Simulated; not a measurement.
# A failed many-body run on ZnSb (Pbca)

A first try at the G0W0 gap of ZnSb (Pbca), what the program said, and an input that works.

Method: G0W0 on r2SCAN, plane waves, PAW.

**1. Set-up**

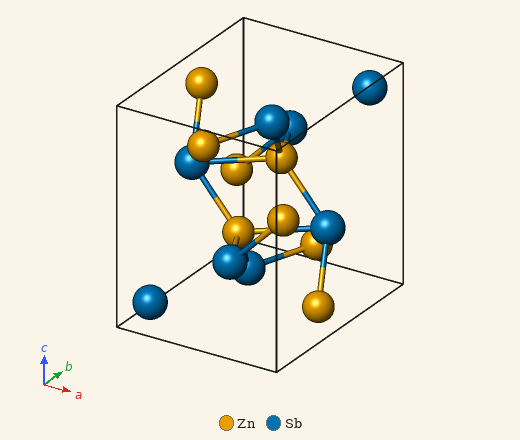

The starting structure, seen from a free direction (zinc orange, antimony blue). Bonds to atoms that aren't drawn are left out.

The cell and positions come from the Crystallography Open Database and are kept as given unless a step says otherwise. Spin-orbit coupling is left out unless a step names it. The default PAW set here is soft_2. Its files were made with PBE.

**2. First try**

The input, input.yaml:

```yaml
crystal:
  lattice:
    - [6.218, 0.0, 0.0]
    - [0.0, 7.741, 0.0]
    - [0.0, 0.0, 8.115]
  atoms:
    - { symbol: Zn, position: [0.4539, 0.1115, 0.8673] }
    - { symbol: Zn, position: [0.0461, 0.8885, 0.3673] }
    - { symbol: Zn, position: [0.9539, 0.3885, 0.1327] }
    - { symbol: Zn, position: [0.5461, 0.6115, 0.6327] }
    - { symbol: Zn, position: [0.5461, 0.8885, 0.1327] }
    - { symbol: Zn, position: [0.9539, 0.1115, 0.6327] }
    - { symbol: Zn, position: [0.0461, 0.6115, 0.8673] }
    - { symbol: Zn, position: [0.4539, 0.3885, 0.3673] }
    - { symbol: Sb, position: [0.142, 0.0841, 0.1083] }
    - { symbol: Sb, position: [0.358, 0.9159, 0.6083] }
    - { symbol: Sb, position: [0.642, 0.4159, 0.8917] }
    - { symbol: Sb, position: [0.858, 0.5841, 0.3917] }
    - { symbol: Sb, position: [0.858, 0.9159, 0.8917] }
    - { symbol: Sb, position: [0.642, 0.0841, 0.3917] }
    - { symbol: Sb, position: [0.358, 0.5841, 0.1083] }
    - { symbol: Sb, position: [0.142, 0.4159, 0.6083] }
kpoints:
  mp_grid: { grid: [1, 1, 1] }
hamiltonian:
  xc: r2scan
scf:
  occupations: { method: fixed }
gw:
  n_empty_bands: 412
  ecut_chi: 60
  qp_bands: [v4, c4]
  qp_kpoints: band_edges
  screening: { model: contour_deformation }
```

Launch:

```
$ dft run input.yaml --threads 24 --pin off --max-ram 82944MiB --backend cuda --events-out ev --progress --plain --runs-dir out --devices 1 --max-vram 78GiB
```

Numbers of over 12 decimals in the logs are rounded to 6 here.

Output:

```text
GPUs: using 1 of 1 available (devices: 1).
Engine: dft, aarch64-unknown-linux-gnu
Pseudopotentials: kind: paw
Pseudopotential: Zn, paw, valence charge 12, recommended cutoff 500 eV (meta_gga), Zn.paw
Pseudopotential: Sb, paw, valence charge 15, recommended cutoff 500 eV (meta_gga), Sb.paw
Functional definition: r2SCAN
  parameter k0 = 0.174
  parameter k1 = 0.065
  parameter a1 = 4.9479
  exchange = r2scan_x(k0 = k0, k1 = k1, a1 = a1)
  correlation = r2scan_c
device memory: the entry about to start is reckoned to put 2.8 GiB on a device that reports 170.4 GiB free (of which the cap on the GPU budget leaves the run 78.0 GiB)
GPU FFT provider: cuFFT
GPU libraries: cuBLAS 13.8.1, cuFFT 12.4.0, cuSOLVER 12.3.2
GPU matrix products: emulated (plane waves: as basis.precision tells), large ones in fixed point in workspaces of 1.00 GiB
Crystal: 16 atoms, lattice volume = 390.604 Å³
Basis set: ecut = 500 eV, 9939 PW (Γ), exchange–correlation on 192×240×240 points (64 copies of the dense FFT grid, shifted against one another)
Bands: 130, of which v1, the nominal top of the filled ones, is band 108 counted from 1 (107 counted from 0)
Symmetry: 8 space group operations
Space group: Pbca (ITA 61), of the structure as read, at distance tolerance 7.3e-5 Å
k-points: 1
Non-local potential: Zn, projectors of the file, l = 0: 2, l = 1: 2, l = 2: 3, l = 3: 1
Non-local potential: Sb, projectors of the file, l = 0: 2, l = 1: 2, l = 2: 2, l = 3: 2
PAW form: soft (Blöchl's): semilocal exchange-correlation on the pseudo side does not see the compensation charge
PAW frozen core: Zn, regenerated for the run's functional (the file was generated under x = pbe(κ = 0.804, μ = 0.219515), c = pbe(β = 0.066725))
PAW frozen core: Sb, regenerated for the run's functional (the file was generated under x = pbe(κ = 0.804, μ = 0.219515), c = pbe(β = 0.066725))
PAW one-centre angular grid: Zn, 590 points (default); XC on 261 of its mesh's 2673 points in the sphere
PAW one-centre angular grid: Sb, 590 points (default); XC on 160 Gauss nodes
Initial density: superposition of atomic densities (neutral atoms: chi_scale 0, normalization atom), corrected by the library's trained network
Initial wavefunctions: pseudopotential atomic-orbital guess
GPU buffer pool allocated for 172800 grid points (all kernels)
GPU transforms: local potential: pruned to the plane-wave sphere, on 45×60×60; band sums: pruned to the plane-wave sphere, on 48×60×60
Functional: x = r2scan, c = r2scan; τ floored in thin density (d = 2e-4 eV/Å³)
SCF iter   1: F=—  HF=-78602.589222 eV  |F-HF|=—  |Δ(HF+E_count)|=         —  Δρ=1.49e-2  dr2=5.68e-1  dr2_τ=1.97e-2  ethr=1.77e-3  ⟨swp⟩=5.0  Hψ=444  notcnv=0  defer=19
preconditioner: auto → Resta (q_TF=auto, 2.472 Å⁻¹)  ε∞=5.5  [insulator: Δε(μ)=1.457 eV  Ē_g=10.345 eV  n_scr=100 (ndim 8)  ℏωp=21.9 eV  f_vac=0.007  ε∞_Penn≈5.5]
SCF iter   2: F=—  HF=-78602.553689 eV  |F-HF|=—  |Δ(HF+E_count)|=   3.55e-2  Δρ=3.82e-3  dr2=5.98e-2  dr2_τ=1.78e-3  ethr=2.63e-4  ⟨swp⟩=3.0  Hψ=215  notcnv=0  defer=20
SCF iter   3: F=—  HF=-78602.538445 eV  |F-HF|=—  |Δ(HF+E_count)|=   1.52e-2  Δρ=3.68e-3  dr2=4.23e-2  dr2_τ=2.55e-4  ethr=2.77e-5  ⟨swp⟩=2.0  Hψ=178  notcnv=0  defer=20
SCF iter   4: F=—  HF=-78602.538273 eV  |F-HF|=—  |Δ(HF+E_count)|=   1.73e-4  Δρ=6.99e-4  dr2=2.20e-3  dr2_τ=2.53e-5  ethr=1.96e-5  ⟨swp⟩=3.0  Hψ=179  notcnv=0  defer=20
SCF iter   5: F=—  HF=-78602.539577 eV  |F-HF|=—  |Δ(HF+E_count)|=   1.30e-3  Δρ=1.94e-4  dr2=1.77e-4  dr2_τ=7.35e-6  ethr=1.02e-6  ⟨swp⟩=2.0  Hψ=220  notcnv=0  defer=20
SCF iter   6: F=—  HF=-78602.539654 eV  |F-HF|=—  |Δ(HF+E_count)|=   7.73e-5  Δρ=7.05e-5  dr2=1.40e-5  dr2_τ=1.02e-7  ethr=8.22e-8  ⟨swp⟩=2.0  Hψ=221  notcnv=0  defer=17
SCF iter   7: F=—  HF=-78602.539671 eV  |F-HF|=—  |Δ(HF+E_count)|=   1.66e-5  Δρ=2.81e-5  dr2=2.36e-6  dr2_τ=2.35e-8  ethr=6.48e-9  ⟨swp⟩=2.0  Hψ=181  notcnv=0  defer=17
[...]
NSCF: frozen V_eff on 1 k-points
[...]
device memory: the entry about to start is reckoned to put 1.7 GiB on a device that reports 170.5 GiB free (of which the cap on the GPU budget leaves the run 78.0 GiB)
NSCF: frozen V_eff on 1 k-points
G₀W₀ screening: q 1/1
G₀W₀ self-energy: k 1/1
device memory: the entry about to start is reckoned to put 1.0 GiB on a device that reports 170.4 GiB free (of which the cap on the GPU budget leaves the run 78.0 GiB)
NSCF: frozen V_eff on 1 k-points
device memory: the entry about to start is reckoned to put 1.0 GiB on a device that reports 170.4 GiB free (of which the cap on the GPU budget leaves the run 78.0 GiB)
NSCF: frozen V_eff on 1 k-points
device memory: the entry about to start is reckoned to put 1.0 GiB on a device that reports 170.4 GiB free (of which the cap on the GPU budget leaves the run 78.0 GiB)
NSCF: frozen V_eff on 1 k-points
device memory: the entry about to start is reckoned to put 1.0 GiB on a device that reports 170.4 GiB free (of which the cap on the GPU budget leaves the run 78.0 GiB)
NSCF: frozen V_eff on 1 k-points
device memory: the entry about to start is reckoned to put 1.0 GiB on a device that reports 170.3 GiB free (of which the cap on the GPU budget leaves the run 78.0 GiB)
NSCF: frozen V_eff on 1 k-points
device memory: the entry about to start is reckoned to put 1.0 GiB on a device that reports 170.3 GiB free (of which the cap on the GPU budget leaves the run 78.0 GiB)
NSCF: frozen V_eff on 1 k-points
device memory: the entry about to start is reckoned to put 1.0 GiB on a device that reports 170.3 GiB free (of which the cap on the GPU budget leaves the run 78.0 GiB)
NSCF: frozen V_eff on 1 k-points
device memory: the entry about to start is reckoned to put 1.0 GiB on a device that reports 170.5 GiB free (of which the cap on the GPU budget leaves the run 78.0 GiB)
NSCF: frozen V_eff on 1 k-points
device memory: the entry about to start is reckoned to put 1.0 GiB on a device that reports 170.4 GiB free (of which the cap on the GPU budget leaves the run 78.0 GiB)
NSCF: frozen V_eff on 1 k-points
device memory: the entry about to start is reckoned to put 1.0 GiB on a device that reports 170.4 GiB free (of which the cap on the GPU budget leaves the run 78.0 GiB)
NSCF: frozen V_eff on 1 k-points
SCF converged after 9 iterations
Free energy (F): -78602.539672 eV
Harris-Foulkes:  -78602.539672 eV  (|F-HF|=2.21e-9)
Internal energy: -78602.539672 eV  (E = F + TS)
E sigma→0 (E₀):  -78602.539672 eV
Fermi energy:    8.158831 eV
--- Per-component energies (eV) ---
  E_band       = -1319.999608
  E_kinetic    = 2687.945574
  E_local      = -27084.490249  (includes V_loc(G=0)·N_el)
  E_nonlocal   = 7838.136363
  E_hartree    = 11868.879958
  E_xc         = -2006.918546
  E_vxc        = -1245.975116  (∫ρ·V_xc dr)
  E_paw        = -51611.556887  (= ΣΔE_a)
  E_vpaw       = -7332.039619  (= ΣTr[D̂ρ^β])
  E_aug_tail   = -0.000425  (compensation charges beyond the density's cutoff)
  E_vtau       = 78.665174  (kinetic-family band-sum trace: ∫τ·v_τ [+ j·A + Jᵃ·Aᵃ] dr)
  E_ewald      = -20297.122807
  E_core_change = 2.587346  (= ΣΔE_core)
  E_smearing   = -0.000000  (= −TS)
  E_closure    = 0.000000  (closes the sum)
  Σ components = -78602.539672   (vs F -78602.539672, Δ=0.00e0)
--- Band table (eV) ---
  k-point 0: bands = [... 104 lower, 7.4314, 7.8338, 8.0682, 8.1588, 9.6289, 10.4609, 10.7333, 10.9628, ... 18 higher]
--- G₀W₀: contour deformation, 6 samples at zero and on the imaginary axis and 1 off it, 1 q-point, 412 empty bands' worth ---
  eigenvalues of the whole cell's RPA ε∞ on this k-mesh (on a slab, of 1 + 4πα/V) = 12.7898, 17.3867, 25.3462; static W/v taken at q = 0 is 0.057082
  gw.qp_kpoints: band_edges: 1 of 1 stored k-point solved, in 1 pass; an edge of the gap read off the rows below is read off those points alone
    ik  band        ε_KS         Σx   Σc(E_QP)       V_xc       Z   E_QP_lin       E_QP  E_QP is
     0   105      7.4314   -16.2904     2.3175   -13.9160  0.7360     7.3743     7.3744  root
     0   106      7.8338   -15.9115     2.1797   -13.7037  0.7372     7.8057     7.8058  root
     0   107      8.0682   -16.5821     2.1901   -14.3132  0.7397     7.9893     7.9895  root
     0   108      8.1588   -15.9292     2.0379   -13.8550  0.7387     8.1225     8.1225  root
     0   109      9.6289    -8.1023    -3.9029   -12.1528  0.7438     9.7770     9.7765  root
     0   110     10.4609    -9.8849    -3.9472   -14.0852  0.7431    10.7157    10.7140  root
     0   111     10.7333    -7.3896    -3.9550   -11.3452  0.7476    10.7339    10.7339  root
     0   112     10.9628    -9.4032    -4.4846   -14.2634  0.7309    11.3342    11.3384  root
```

Elapsed: 3.2 s, on 1 × NVIDIA GB200 (shared by 2 runs) with 24 threads of Arm Neoverse V2, shared host; peak memory 2.1 GiB; 14 s of CPU time.

In the SCF lines HF is the Harris–Foulkes energy and dr2 the Hartree energy of the density residual, in eV; the loop may stop once dr2 is under the threshold and the program's other checks hold. Hψ counts applications of the Hamiltonian.

**Diagnosis.**

The run ended normally, though the input holds a fault or crude settings.

The fault: one k-point. One point can't sample the density or the screening of a small cell, and the band edges may lie elsewhere in the zone.

It printed a gap of 1.65 eV, which is an artefact of the settings.

**3. A better input**

G0W0 replaces the xc potential by the self-energy, built once from these orbitals. Only a window of levels is corrected, while the sums run over the empty bands that the input names.

Changes to input.yaml since step 2:

```diff
@@ -23,3 +23,3 @@
 kpoints:
-  mp_grid: { grid: [1, 1, 1] }
+  mp_grid: { grid: [2, 2, 2] }
 hamiltonian:
```

Output:

```text
GPUs: using 1 of 1 available (devices: 1).
[...]
Crystal: 16 atoms, lattice volume = 390.604 Å³
Basis set: ecut = 500 eV, 9939 PW (Γ), exchange–correlation on 192×240×240 points (64 copies of the dense FFT grid, shifted against one another)
Bands: 130, of which v1, the nominal top of the filled ones, is band 108 counted from 1 (107 counted from 0)
[... 1 set-up line as in the run before ...]
[...]
k-points: 8
[...]
SCF iter   1: F=—  HF=-78598.711226 eV  |F-HF|=—  |Δ(HF+E_count)|=         —  Δρ=1.41e-2  dr2=3.90e-1  dr2_τ=2.14e-2  ethr=1.77e-3  ⟨swp⟩=5.0  Hψ=3576  notcnv=0  defer=149
[...]
SCF iter   8: F=-78598.711015 eV  HF=-78598.711015 eV  |F-HF|=4.11e-8  |Δ(HF+E_count)|=   2.92e-7  Δρ=4.13e-6  dr2=4.70e-8  dr2_τ=4.16e-10  ethr=4.63e-11  ⟨swp⟩=12.6  Hψ=5443  notcnv=0
SCF 1 converged in 8 iterations: F = -78598.711015 eV  dr2 = 4.70e-8
[...]
NSCF: frozen V_eff on 8 k-points
[...]
G₀W₀ screening: q 1/8
[...]
SCF converged after 8 iterations
[...]
0   112     11.0060   -10.2777    -3.6662   -14.3209  0.7662    11.3858    11.3831  root
     1   105      7.4924   -15.3959     1.5747   -13.8178  0.7539     7.4890     7.4890  root
     1   106      7.4924   -15.3959     1.5747   -13.8178  0.7539     7.4890     7.4890  root
     1   107      8.3473   -15.2695     1.3247   -13.9462  0.7650     8.3488     8.3488  root
     1   108      8.3473   -15.2695     1.3247   -13.9462  0.7650     8.3488     8.3488  root
     1   109      9.7205    -7.7627    -3.2241   -11.0012  0.7768     9.7349     9.7349  root
     1   110      9.7205    -7.7627    -3.2241   -11.0012  0.7768     9.7349     9.7349  root
     1   111      9.7837   -10.1724    -3.2352   -13.6766  0.7758    10.0541    10.0527  root
[...]
7   109      9.9277    -9.2051    -3.3087   -12.7112  0.7719    10.1259    10.1250  root
     7   110      9.9277    -9.2051    -3.3087   -12.7112  0.7719    10.1259    10.1250  root
     7   111      9.9277    -9.2051    -3.3087   -12.7112  0.7719    10.1259    10.1250  root
     7   112      9.9277    -9.2051    -3.3087   -12.7112  0.7719    10.1259    10.1250  root
```

Run time: 9.8 s. Hardware: 1 × NVIDIA GB200 (shared by 2 runs) with 24 threads; peak memory 3.6 GiB; 34 s of CPU time.

This step gave:

```
bands summed                                 : 520
RPA ε∞ on this mesh (eigenvalues)            : 30.88, 33.61, 45.64
plane waves in the screening matrix          : 413
q-points in the mesh                         : 8
G0W0 gap on the mesh                         : 0.6870 eV
k of the valence top                         : -0.5, 0, 0
k of the conduction bottom                   : 0, 0, -0.5
starting gap on the mesh                     : 0.6316 eV
Z at the valence top                         : 0.7696
Z at the conduction bottom                   : 0.7768
least direct G0W0 gap on the computed points : 1.068 eV
```

The gap on the mesh goes from 0.63 eV to 0.69 eV, a correction of +0.06 eV, though a band edge has moved to another state.

**4. Results**

```json
{
 "first try": "converged after 3.2 s",
 "better run": "G0W0 gap on the mesh 0.69 eV (2×2×2 mesh, 412 empty bands, screening to 60 eV)"
}
```

**Reading.** The second run differs in: mesh. Bands and cutoff are finite, so the gap is not at the basis limit. The miss can reach some tenths of an eV and take either sign; the mesh is an error of its own. The 2×2×2 mesh is coarse for this cell (its supercell is 12 Å along the shortest edge). The RPA ε∞ on it, from the r2SCAN start, is 30.88, 33.61 and 45.64; such meshes misread the long-range screening, most where the gap is narrow. The RPA ε∞ on this mesh reaches over 25; with a narrow direct gap a coarse mesh can overstate it, and the correction is then too small. The many-body steps are scalar-relativistic: spin-orbit coupling is not in them.

[Paths, hosts, dates, memory and timing lines, banners, echoed tables and standing remarks are left out of the program output.]

[Logs are printed without paths, hosts, clocks, repeated set-up lines and the standing remarks that a program may print on its own settings, such as how far it seeks lower states.]

[Runs of the session that timed out or met a known fault of the program may be left out.]

[Cells called generated may have been cut or substituted from an entry of the Crystallography Open Database or the Materials Project.]

[Hosts, paths, dates, database ids (printed as entryN), source tags and the programs' standing remarks are cut or masked in the printed files.]
